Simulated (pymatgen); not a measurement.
# What a change of the lattice constants does to the lines of Fe₃N

Fe₃N in the hexagonal space group P6₃22; a = 4.716 Å and c = 4.394 Å. Kinematic patterns for Cu Kα₁ radiation (1.5406 Å), computed for this cell and for copies with all axes scaled by −2.0 % and +1.0 %.

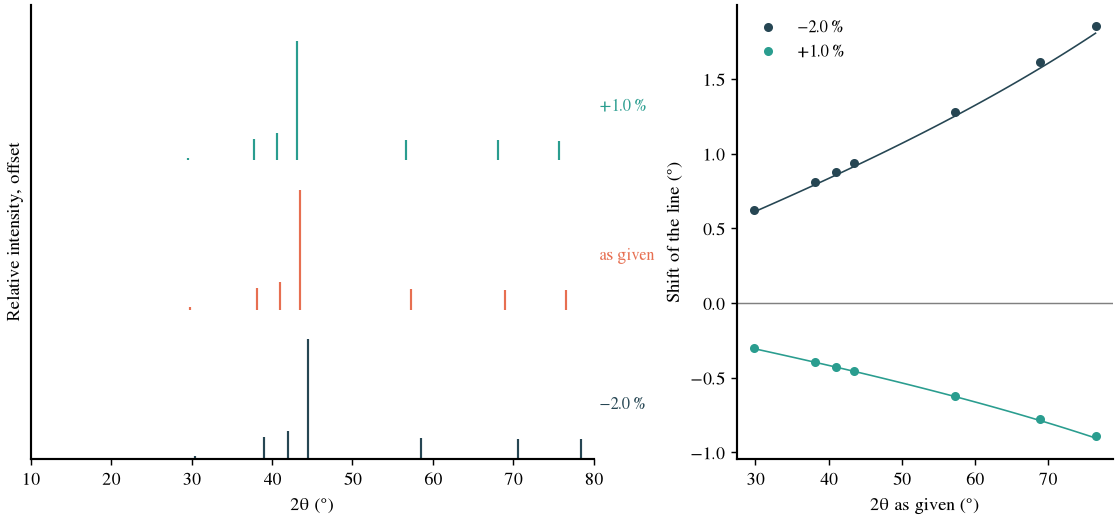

When every axis shrinks by 2.0 %, (101) at 29.84° moves by 0.62° and (113) at 76.50° by 1.86°. Differentiating Bragg's law gives Δ(2θ) = −2 tan θ · Δd/d (the curves on the right), so the same strain shifts lines at high angles most. That's why lattice constants are best taken from them.

Run times and hardware (pymatgen, X-ray powder pattern, Fe3N): 3 runs, 1.2 s each, on 1 thread of Arm Neoverse V2, shared host.
